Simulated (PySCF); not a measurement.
# C2H4 (SMILES C=C) at PBE0/STO-3G

What is the vertical ionisation energy of C2H4 at PBE0/STO-3G? 

Program for the calculation: PySCF 2.14.0.

4 further runs of the same task are left out: 4 set aside as unsound or not needed.

**The experiment to reproduce.**

From NIST CCCBDB, for the gas: vertical ionisation energy 10.68 eV.

The results are compared with them further down.

## Step 1: Starting point

The species is C2H4 (6 atoms), meant as a singlet with charge 0. SMILES: `C=C`. Geometry: relaxed at PBE0-D4/def2-TZVP.

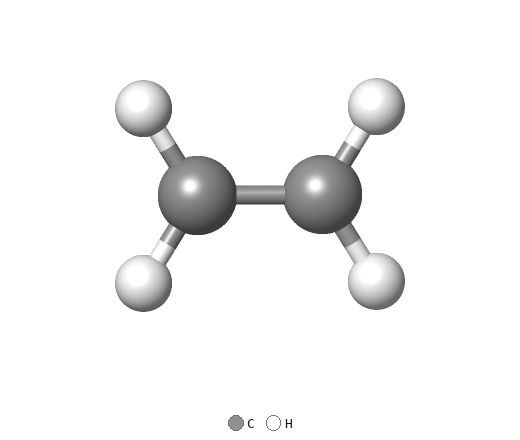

Viewed from a chosen angle; carbon grey, hydrogen white.

## Step 2: The energy at PBE0/STO-3G

calc.py

```python
# C=C
from pyscf import gto, dft

system = gto.Mole()
system.atom = '''
C     -0.165238    -1.209311    -0.269891
C      0.165332     1.209311     0.269872
H      0.060433    -2.669692     1.150730
H     -0.675464    -1.831334    -2.155233
H     -0.060641     2.669692    -1.150673
H      0.675596     1.831315     2.155195
'''
system.max_memory = 1860
system.spin = 0
system.verbose = 3
system.charge = 0
system.unit = 'bohr'
system.basis = 'sto-3g'
system.build()

mf = dft.RKS(system)
mf.xc = 'pbe0'
mf.grids.level = 5
mf.conv_tol = 1e-10
mf.kernel()
if not mf.converged:
    mf = mf.newton().run(mf.mo_coeff, mf.mo_occ)

etot = mf.e_tot
print('Final energy', etot)
```

Launch:

```
$ OMP_NUM_THREADS=1 python calc.py
```

The program printed:

```text
converged SCF energy = -77.5272974580867
Final energy -77.52729745808665
```

Run time: 1.9 s. Hardware: 1 thread of Arm Neoverse V1, shared host; peak memory 0.18 GiB.

## Step 3: The doublet cation, same level

input.py

```python
from pyscf import gto, dft

system = gto.M(
    atom='''
C     -0.087440    -0.639940    -0.142820
C      0.087490     0.639940     0.142810
H      0.031980    -1.412740     0.608940
H     -0.357440    -0.969100    -1.140500
H     -0.032090     1.412740    -0.608910
H      0.357510     0.969090     1.140480
''',
    max_memory=1860,
    spin=1,
    basis='sto-3g',
    verbose=3,
    charge=1,
)

ks = dft.UKS(system)
ks.xc = 'pbe0'
ks.grids.level = 5
ks.conv_tol = 1e-10
ks.kernel()
if not ks.converged:
    ks = ks.newton().run(ks.mo_coeff, ks.mo_occ)

e_tot = ks.e_tot
print('Final energy', e_tot)
```

Launch:

```
$ OMP_NUM_THREADS=1 python input.py
```

The program printed:

```text
WARN: HOMO -0.258946000693566 >= LUMO -0.258946000693565

converged SCF energy = -77.1713252584227  <S^2> = 0.75170573  2S+1 = 2.001705
Final energy -77.17132525842266
```

It took 2.8 s on 1 thread of Arm Neoverse V1, shared host; peak memory 0.18 GiB.

## Step 4: Results

Level: PBE0/STO-3G.

| quantity | value |
| --- | --- |
| singlet C2H4: total energy | -77.52730 Eh |
| singlet C2H4: dipole moment | 0.00 D |
| singlet C2H4: HOMO energy | -6.19 eV |
| singlet C2H4: LUMO energy | 3.60 eV |
| singlet C2H4: HOMO–LUMO gap | 9.79 eV |
| doublet cation: total energy | -77.17133 Eh |
| doublet cation: HOMO energy (highest over α and β) | -18.00 eV |
| doublet cation: LUMO energy (lowest over α and β) | -13.05 eV |
| doublet cation: ⟨S²⟩ | 0.752 |
| vertical ionisation energy (to the doublet cation) | 9.686 eV |

What this shows: The vertical ionisation energy comes to 9.69 eV (223 kcal/mol). The negative HOMO energy of the first species, 6.19 eV, lies 3.49 eV below that difference. The measured vertical value is 10.68 eV (NIST CCCBDB): this level is 0.99 eV (9 %) too low. In a minimal basis such a difference can be off by several eV, whatever the method.
